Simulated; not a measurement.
Single-point calculation of ReW7O24 (part 1 of 4)

- system: ReW7O24 (defect cell, 32 atoms in the cell)
- method: DFT, PBE, plane waves, PAW, Ueff = 6.2 eV on W d, spin-polarised

The structure derives from a Materials Project entry.

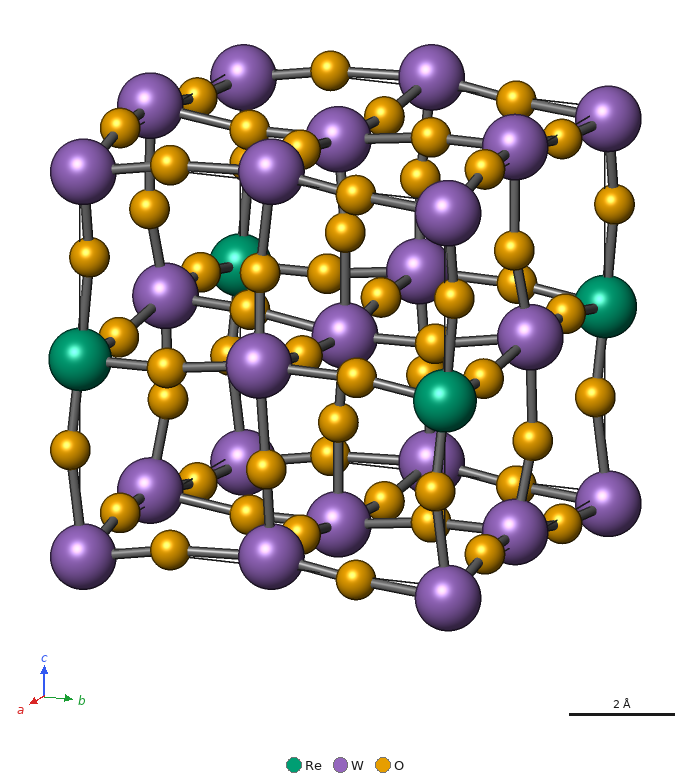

Fig. 1: The structure (ball-and-stick view of the cell of the calculation, seen slightly off an axis). An atom can appear more than once, as a periodic image. Near neighbours in the periodic cell (some may lie outside the picture): Re has 6 O at 1.77 to 2.05 Å; W has 6 O at 1.79 to 2.12 Å; O has 1 Re at 1.77 to 2.05 Å and 1 W at 1.79 to 2.12 Å; O has 2 W at 1.80 to 2.07 Å.

**Results in brief**

```json
{"quantity": "outcome", "value": "converged"}
{"quantity": "electrons treated", "value": "257"}
{"quantity": "free energy", "value": "−96947.5900 eV"}
{"quantity": "Fermi energy", "value": "7.655 eV"}
{"quantity": "gap on the k-point mesh", "value": "0.88 eV"}
{"quantity": "net moment of the cell", "value": "1.00 μB"}
{"quantity": "integrated absolute moment", "value": "1.58 μB"}
{"quantity": "largest force (length of the vector)", "value": "3.102 eV/Å"}
{"quantity": "hardware", "value": "4 threads of Intel Xeon @ 2.90GHz (Ice Lake), 32 GiB of memory available, shared host"}
{"quantity": "wall time", "value": "79 s (CPU time 5 min)"}
{"quantity": "peak memory", "value": "1.3 GiB"}
```

Settings chosen away from the usual ones: scf.mixing.algorithm set to broyden; scf.mixing.beta set to 0.1; scf.mixing.ndim set to 4; basis.ecutwfc set to 14.7 Ry (from 420). These settings are looser than, or depart from, a standard set-up, so the numbers are not reference values for this system. Warnings of the run: the cutoff is below the recommended one; the state was not tested for a lower one. So coarse a mesh can miss the band edges, so the true gap of this method can be much smaller, or zero. Spin–orbit coupling is left out, which matters for Re and W.

**The input**
```yaml
crystal:
  lattice:
    - [0.0, -7.6543932698, 0.0]
    - [7.6543932698, 0.0, 0.0]
    - [0.0, 0.0, 7.6543932698]
  atoms:
    - { symbol: Re, position: [-0.01182297, -0.0044299904, 0.4788832837], spin: 3.0 }
    - { symbol: W, position: [0.0175855589, 0.0170207753, -0.0241446386] }
    - { symbol: W, position: [0.4837834388, 0.0080032228, 0.5217805832] }
    - { symbol: W, position: [0.5194067389, -0.0180219417, 0.0217389539] }
    - { symbol: W, position: [0.0064353959, 0.4940082396, 0.5212384748] }
    - { symbol: W, position: [-0.0168966448, 0.5175462503, 0.0213648417] }
    - { symbol: W, position: [0.5059119373, 0.509781643, 0.4781353589] }
    - { symbol: W, position: [0.4824716821, 0.4811190145, -0.0209987382] }
    - { symbol: O, position: [0.0239710445, -0.0157059047, 0.2512490215] }
    - { symbol: O, position: [-0.0188153703, 0.0179975713, 0.7450708313] }
    - { symbol: O, position: [0.4825830822, 0.014123129, 0.2532352177] }
    - { symbol: O, position: [0.5229250496, -0.0187061435, 0.7542191153] }
    - { symbol: O, position: [0.0144500534, 0.5172076039, 0.255813457] }
    - { symbol: O, position: [-0.0179043343, 0.4860628267, 0.7550855081] }
    - { symbol: O, position: [0.484018586, 0.481882754, 0.2437612048] }
    - { symbol: O, position: [0.5149475147, 0.5142859281, 0.7482372237] }
    - { symbol: O, position: [0.2561626609, 0.4987053421, 0.514680369] }
    - { symbol: O, position: [0.2455299822, 0.5032931357, -0.0174127298] }
    - { symbol: O, position: [0.7484032745, 0.4996142481, 0.4844655926] }
    - { symbol: O, position: [0.7477443037, 0.4941458664, 0.0180748529] }
    - { symbol: O, position: [0.2456772037, -2.11098e-05, 0.5236966044] }
    - { symbol: O, position: [0.2532555609, -0.0060740021, -0.0210876189] }
    - { symbol: O, position: [0.7536197546, -0.001567465, 0.4793733008] }
    - { symbol: O, position: [0.7565601098, 0.0034096426, 0.024214945] }
    - { symbol: O, position: [0.4953710821, 0.2439907653, -0.019061381] }
    - { symbol: O, position: [0.5019786638, 0.2472116932, 0.5161102988] }
    - { symbol: O, position: [1.0078048096, 0.2513946156, 0.0158188383] }
    - { symbol: O, position: [1.0011273867, 0.2393018406, 0.485952491] }
    - { symbol: O, position: [0.5061333948, 0.7458086033, 0.0183829244] }
    - { symbol: O, position: [0.4999641703, 0.7540816681, 0.481475764] }
    - { symbol: O, position: [0.9930147623, 0.7538209006, -0.0114507781] }
    - { symbol: O, position: [1.0002226936, 0.7590040367, 0.5160655126] }
  host:
    lattice:
      - [3.8271966349, 0.0, 0.0]
      - [0.0, 3.8271966349, 0.0]
      - [0.0, 0.0, 3.8271966349]
    atoms:
      - { symbol: W, position: [0.0, 0.0, 0.0] }
      - { symbol: O, position: [0.0, 0.0, 0.5] }
      - { symbol: O, position: [0.0, 0.5, 0.0] }
      - { symbol: O, position: [0.5, 0.0, 0.0] }
basis:
  ecutwfc: "14.7 Ry"
  xc_grid: 2
kpoints:
  mp_grid: { grid: [2, 2, 2], shift: [0.5, 0.5, 0.5] }
hamiltonian:
  xc: pbe
  hubbard: { sites: [{ species: W, l: d, u_eff: 6.2 }] }
scf:
  occupations: { method: gaussian, width: 0.01 }
  mixing: { algorithm: broyden, beta: 0.1, ndim: 4 }
output:
  forces: true
  eigenvalues: true
magnetization:
  spin_polarized: true
```

Launched with:
```bash
dft run input.yaml --threads 4 --pin off --max-ram 10240MiB --backend cpu --events-out ev --progress --plain --runs-dir out
```

**What the program printed**
```
Warning: basis.ecutwfc = 200.00368890801178 eV is below the records' recommended 420 eV, and the density's cutoff is lower with it unless basis.ecutrho_ratio is high enough to keep the records' density cutoff: compare with a run at a higher cutoff
Re: projections on atomic orbitals take those of the free atom [Kr 4d10 4f14] 5s2 5p6 5d5 6s2, of charge +0.00 (hamiltonian.pseudopotentials.projection_atoms); the dataset's partial waves leave at most 7.1e-5 of an orbital's norm unspanned inside its sphere
W: projections on atomic orbitals take those of the free atom [Kr 4d10 4f14] 5s2 5p6 5d4 6s2, of charge +0.00 (hamiltonian.pseudopotentials.projection_atoms); the dataset's partial waves leave at most 6.5e-5 of an orbital's norm unspanned inside its sphere
O: projections on atomic orbitals take those of the free atom [He] 2s2 2p4, of charge +0.00 (hamiltonian.pseudopotentials.projection_atoms); the dataset's partial waves leave at most 1.9e-8 of an orbital's norm unspanned inside its sphere
Engine: dft, x86_64-unknown-linux-gnu
Pseudopotentials: kind: paw
Pseudopotential: Re, paw, valence charge 15, recommended cutoff 420 eV (normal), Re.paw
Pseudopotential: W, paw, valence charge 14, recommended cutoff 420 eV (normal), W.paw
Pseudopotential: O, paw, valence charge 6, recommended cutoff 420 eV (normal), O.paw
Functional definition: PBE
  parameter kappa = 0.804
  parameter beta = 0.06672455060314922
  exchange = pbe_x(kappa = kappa, mu = beta*pi^2/3)
  correlation = pbe_c(beta = beta)
Crystal: 32 atoms, lattice volume = 448.469 Å³
Basis set: ecut = 200.00368890801178 eV, 2897 PW (Γ), exchange–correlation on 72×72×72 points (8 copies of the dense FFT grid, shifted against one another)
Bands: 162, of which v1, the nominal top of the filled ones, is band 129 counted from 1 (128 counted from 0)
Symmetry: 1 space group operations
Space group: P1 (ITA 1), of the structure as read, at distance tolerance 7.7e-5 Å
Magnetic group: BNS 1.1 (UNI 1), of the structure as read, at distance tolerance 7.7e-5 Å
k-points: 4 of 8 (time reversal used)
Non-local potential: Re, projectors of the file, l = 0: 3, l = 1: 2, l = 2: 2, l = 3: 1
Non-local potential: W, projectors of the file, l = 0: 3, l = 1: 2, l = 2: 2, l = 3: 1
Non-local potential: O, projectors of the file, l = 0: 2, l = 1: 2, l = 2: 1
PAW form: soft (Blöchl's): semilocal exchange-correlation on the pseudo side does not see the compensation charge
PAW one-centre angular grid: Re, 590 points (default); XC on 64 Gauss nodes
PAW one-centre angular grid: W, 590 points (default); XC on 64 Gauss nodes
PAW one-centre angular grid: O, 110 points (default); XC on 64 Gauss nodes
Initial density: superposition of atomic densities (chi_scale 0.1, normalization cell, long waves kept (reshape's long-wave potential 0.22 eV rms))
Starting moments: Σ|m| = 3 μB on 1 of 32 sites
Initial wavefunctions: pseudopotential atomic-orbital guess
Functional: x = pbe(κ = 0.804, μ = 0.2195149727645171), c = pbe(β = 0.06672455060314922)
```
